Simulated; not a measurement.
# CsPbCl₃ and CsPbBr₃: how the bands change down the column

CsPbCl₃ and CsPbBr₃ in one structure type (Pm3̄m), both computed with PBE. They differ in one element alone, Cl and Br, which stand in one column of the periodic table. Each panel has its zero at its own valence-band top.

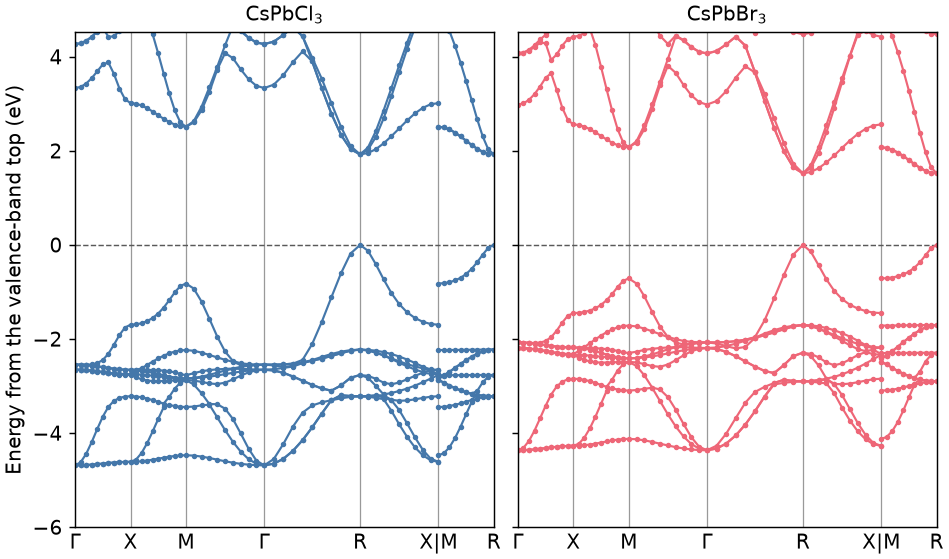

| compound | a (Å) | gap on the path (eV) | kind | valence top | conduction bottom |
| --- | --- | --- | --- | --- | --- |
| CsPbCl₃ | 5.61 | 1.93 | direct | R | R |
| CsPbBr₃ | 5.87 | 1.52 | direct | R | R |

From CsPbCl₃ to CsPbBr₃ the gap falls, from 1.93 to 1.52 eV. Both gaps are direct on this path. Spin–orbit coupling is left out, which matters most for the heaviest of them.

Wall times of the underlying runs (SCF and bands, PBE, 5 atoms, k-mesh 4×4×4, cutoff 420 eV), on shared hosts:

| formula | hardware | wall time |
| --- | --- | --- |
| CsPbCl3 | 4 threads of Arm Neoverse V1 | 3.2 s |
| CsPbBr3 | 4 threads of Arm Neoverse V2 | 3.6 s |
